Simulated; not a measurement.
## CuI (F-43m): least direct gap against volume

The cell of CuI (F-43m) is scaled evenly and the response computed anew at each volume, on one mesh.

Cell: a, b, c = 4.287, 4.287, 4.287 Å (primitive vectors), 2 atoms.

Method: PBE, independent particles, k-mesh 6×6×6 with interpolation inside its cells, Gaussian parameter 0.1 eV.

Launch of the response step: `dft run input.yaml --threads 4 --pin off --max-ram 8192MiB --backend cpu --events-out ev --progress --plain --runs-dir out`. The series took 46 s in all, on 4 threads of Intel(R) Xeon(R) Processor @ 2.70GHz, with other jobs on the host.

```
V/V₀  V (Å³, primitive cell)  least direct gap (eV)
0.94                   52.38                      ?
0.96                   53.49                  1.232
0.98                   54.60                  1.175
1.00                   55.72                  1.121
1.02                   56.83                  1.071
1.04                   57.95                  1.023
1.06                   59.06                  0.978
```

For small changes the quantity should be close to linear in ln V.

Working, on the rows shown:

| x = ln(V/V₀) | y = least direct gap |
| --- | --- |
| -0.040822 | 1.232 |
| -0.0202027 | 1.175 |
| 0 | 1.121 |
| 0.0198026 | 1.071 |
| 0.0392207 | 1.023 |
| 0.0582689 | 0.978 |

Means: x̄ = 0.0093779, ȳ = 1.1. Σ(x − x̄)(y − ȳ) = -0.01761, Σ(x − x̄)² = 0.006873. Slope = -0.01761 / 0.006873 = -2.562; intercept = ȳ − slope · x̄ = 1.124. The line misses the rows shown by at most 0.0034 eV.

Question: Predict the last column of the withheld row from the fit.

Answer: At x = -0.061875 the line gives y = 1.2825 eV. The run gave 1.292 eV, so the extrapolation is off by 0.0095 eV, 3 % of the range in the table.

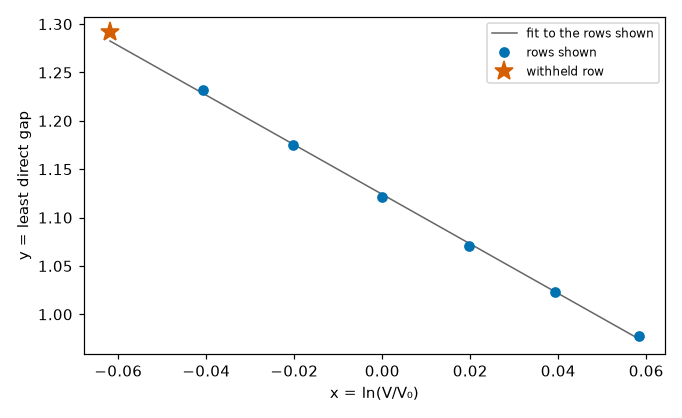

Between the rows on either side of x = 0 the slope is (1.071 − 1.175) / (0.019803 − (-0.020203)) = -2.6. That is a volume deformation potential of -2.6 eV: the least direct gap on this mesh widens by 26 meV for each per cent of compression. The cell comes from an older database entry, whose edges can be off by a per cent or so. PBE gaps are as a rule too small. Spin-orbit coupling is left out.

[Logs are printed without paths, hosts, clocks, repeated set-up lines and the standing remarks that a program may print on its own settings, such as how far it seeks lower states.]
